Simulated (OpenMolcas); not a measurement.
Single-point calculation, with input and output: CClF$_{3}$ (part 1 of 2)

The run: single-point calculation of CClF$_{3}$. Method and program: B2PLYP/def2-SVPD, RKS (OpenMolcas 26.06).

The geometry comes from this level: PBE0-D4/def2-TZVP.

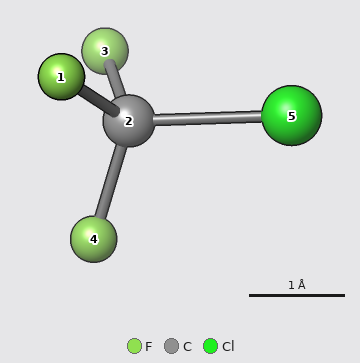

The structure as given in the input (ball-and-stick view, seen at a tilt; atoms are numbered from 1 in the order of the input). Bond lengths as drawn: C–Cl 1.76 Å and C–F 1.32 Å.

### Key numbers

| quantity | value |
| --- | --- |
| outcome | converged |
| total energy | −797.068704 hartree |
| SCF energy | −796.788624 hartree |
| correlation energy | −1.037331 hartree |
| basis functions | 116 |
| HOMO | −11.56 eV |
| LUMO | 1.00 eV |
| dipole moment | 0.48 debye |
| hardware | 1 thread of Arm Neoverse V1, 24 GiB of memory available, shared host |
| wall time | 32 s |
| peak memory | 0.71 GiB |

The record of the run, not the program, notes: the program prints the second-order term unscaled; the energy takes 0.27 of it.

### The input
```
&GATEWAY
 BasLib=$CurrDir
 Coord
 5
 angstrom
 F        0.213700       0.019100       1.326100
 C       -0.002200      -0.082500       0.026100
 F       -1.249600      -0.474600      -0.167100
 F        0.811700      -0.999000      -0.468500
 Cl       0.276300       1.463300      -0.758000
 Basis=def2-SVPD
 Group=NoSym

&SEWARD
 GridInput
 Grid=UltraFine
 End of Grid

&SCF
 KSDFT=B2PLYP_SCF
 Thresholds=1e-10 1e-07 1e-07 1e-05
 PrOrbitals=1 1

&MBPT2
 Frozen=9
```

Launch command:
```bash
export MOLCAS_MEM=1860
pymolcas job.input > job.log
```

### Output
```
--- Start Module: gateway ---

                                              &GATEWAY

                       available to each process: 1.9 GB of memory, 1 thread

 Basis Set     1 Label: F.DEF2-SVPD
 Basis set is read from library:.
 basistype.tbl is not found

 Basis Set     2 Label: C.DEF2-SVPD
 Basis set is read from library:.
 basistype.tbl is not found

 Basis Set     3 Label: F.DEF2-SVPD
 Basis set is read from library:.
 basistype.tbl is not found

 Basis Set     4 Label: CL.DEF2-SVPD
 Basis set is read from library:.
 basistype.tbl is not found

++    Symmetry information:
      ---------------------

                    Character Table for C1

                             E
                    a        1  x, y, xy, Rz, z, xz, Ry, yz, Rx, I
--

++    Basis set information:
      ----------------------

      Basis set label: F.DEF2-SVPD.........

      Electronic valence basis set:
      ------------------
      Associated Effective Charge   9.000000 au
      Associated Actual Charge      9.000000 au
      Nuclear Model: Point charge

      Shell  nPrim  nBasis  Cartesian Spherical Contaminant
         s       8       4        X
         p       5       3        X
         d       2       2                 X

      Basis set label: C.DEF2-SVPD.........

      Electronic valence basis set:
      ------------------
      Associated Effective Charge   6.000000 au
      Associated Actual Charge      6.000000 au
      Nuclear Model: Point charge

      Shell  nPrim  nBasis  Cartesian Spherical Contaminant
         s       8       4        X
         p       4       2        X
         d       2       2                 X

      Basis set label: F.DEF2-SVPD.........

      Electronic valence basis set:
      ------------------
      Associated Effective Charge   9.000000 au
      Associated Actual Charge      9.000000 au
      Nuclear Model: Point charge

      Shell  nPrim  nBasis  Cartesian Spherical Contaminant
         s       8       4        X
         p       5       3        X
         d       2       2                 X

      Basis set label: CL.DEF2-SVPD.........

      Electronic valence basis set:
      ------------------
      Associated Effective Charge  17.000000 au
      Associated Actual Charge     17.000000 au
      Nuclear Model: Point charge

      Shell  nPrim  nBasis  Cartesian Spherical Contaminant
         s      11       5        X
         p       8       4        X
         d       2       2                 X
--

++    Molecular structure info:
      -------------------------

                    ************************************************
                    **** Cartesian Coordinates / bohr, angstrom ****
                    ************************************************

     Center  Label                x              y              z                     x              y              z
        1      F1               0.403834       0.036094       2.505966              0.213700       0.019100       1.326100
        2      C2              -0.004157      -0.155902       0.049322             -0.002200      -0.082500       0.026100
        3      F3              -2.361402      -0.896864      -0.315773             -1.249600      -0.474600      -0.167100
        4      F4               1.533891      -1.887836      -0.885337              0.811700      -0.999000      -0.468500
        5      CL5              0.522131       2.765236      -1.432412              0.276300       1.463300      -0.758000

                    ***************************************
                    *    InterNuclear Distances / bohr    *
                    ***************************************

               1 F1            2 C2            3 F3            4 F4            5 CL5
    1 F1       0.000000
    2 C2       2.497683        0.000000
    3 F3       4.059452        2.497783        0.000000
    4 F4       4.059491        2.497754        4.059524        0.000000
    5 CL5      4.793019        3.317464        4.792977        4.793124        0.000000

                    *******************************************
                    *    InterNuclear Distances / angstrom    *
                    *******************************************

               1 F1            2 C2            3 F3            4 F4            5 CL5
    1 F1       0.000000
    2 C2       1.321717        0.000000
    3 F3       2.148170        1.321770        0.000000
    4 F4       2.148190        1.321754        2.148207        0.000000
    5 CL5      2.536357        1.755526        2.536334        2.536412        0.000000

                    **************************************
                    *    Valence Bond Angles / degree    *
                    **************************************
                          Atom centers                 Phi
                      1 F1       2 C2       3 F3       108.71
                      1 F1       2 C2       4 F4       108.71
                      3 F3       2 C2       4 F4       108.71
--

            Nuclear Potential Energy            251.22862512 au

--- Stop Module: gateway /rc=_RC_ALL_IS_WELL_ ---

--- Start Module: seward ---

                                              &SEWARD

                       available to each process: 1.9 GB of memory, 1 thread

               SEWARD will generate:
                  Multipole Moment integrals up to order  2
                  Kinetic Energy integrals
                  Nuclear Attraction integrals (point charge)
                  One-Electron Hamiltonian integrals
                  Velocity integrals
                  Orbital angular momentum around (  0.0977   0.4098  -0.2377 )
                  Velocity quadrupole around (  0.0977   0.4098  -0.2377 )
                  Two-Electron Repulsion integrals

                   Integrals are discarded if absolute value <: 1.00E-14
                   Integral cutoff threshold is set to       <: 1.00E-16

            Nuclear Potential Energy            251.22862512 au

      Basis set specifications :
      Symmetry species         a
      Basis functions          116

--- Stop Module: seward /rc=_RC_ALL_IS_WELL_ ---
--- Module seward spent 5 seconds ---

--- Start Module: scf ---

                                                &SCF

                       available to each process: 1.9 GB of memory, 1 thread

 ###############################################################################
 ###     Minimized-density-differences option turned off!                    ###
 ###############################################################################
++    Input section:
      --------------

      Header of the integral files:

      Cartesian coordinates in angstrom:
      -----------------------------------------------------
      No.  Label        X            Y            Z
      -----------------------------------------------------
       1   F1         0.21370000   0.01910000   1.32610000
       2   C2        -0.00220000  -0.08250000   0.02610000
       3   F3        -1.24960000  -0.47460000  -0.16710000
       4   F4         0.81170000  -0.99900000  -0.46850000
       5   CL5        0.27630000   1.46330000  -0.75800000
      -----------------------------------------------------
      Nuclear repulsion energy =  251.22862512
--

++    Orbital specifications:
      -----------------------

      Symmetry species               1
                                     a
      Frozen orbitals                0
      Occupied orbitals             25
      Secondary orbitals            91
      Deleted orbitals               0
      Total number of orbitals     116
      Number of basis functions    116
--

      Molecular charge                           0.000

      Numerical integration parameters
      --------------------------------
      Radial quadrature type:                         MHL
      Size of radial grid:                            99
      Lebedev angular grid:                           41
      Angular grid pruned with the crowding factor:  1.00E+10
                                 and fading factor:  1.00E+01
      Screening threshold for integral computation:   1.00E-11
      Radial quadrature accuracy:                     1.00E-25
      Maximum batch size:                             128
      AO values are stored on disk
      The same grid will be used for all iterations.

      DFT functional specifications
      -----------------------------
      Using Libxc version: 6.2.2
      Please cite the following reference:
      S. Lehtola, C. Steigemann, M. J.T. Oliveira, and M. A.L. Marques.,  SoftwareX 7, 1–5 (2018) doi:10.1016/j.softx.2017.11.002

      * Becke 88
        - A. D. Becke.,  Phys. Rev. A 38, 3098 (1988) doi:10.1103/PhysRevA.38.3098
      * Lee, Yang & Parr
        - C. Lee, W. Yang, and R. G. Parr.,  Phys. Rev. B 37, 785 (1988) doi:10.1103/PhysRevB.37.785
        - B. Miehlich, A. Savin, H. Stoll, and H. Preuss.,  Chem. Phys. Lett. 157, 200 (1989) doi:10.1016/0009-2614(89)87234-3

++    Optimization specifications:
      ----------------------------

      SCF Algorithm: Conventional
      D(i)-D(i-1) density differences are used
      Number of density matrices in core                 5
      Maximum number of NDDO SCF iterations            400
      Maximum number of HF SCF iterations              400
      Threshold for SCF energy change             1.00E-10
      Threshold for density matrix                1.00E-07
      Threshold for Fock matrix                   1.00E-07
      Threshold for linear dependence             1.00E-09
      Threshold at which DIIS is turned on        1.50E-01
      Maximum depth in the DIIS procedure                5
      Maximum depth in the BFGS Hessian update          30
      Threshold at which QNR/C2DIIS is turned on  7.50E-02
      Threshold for Norm(delta) (QNR/C2DIIS)      1.00E-05
      All orbitals punched on: SCFORB
--

      Input vectors read from INPORB
      Orbital file label: *Guess orbitals

++ Convergence information
                                   B2PLYP_SCF iterations: Energy and convergence statistics
```
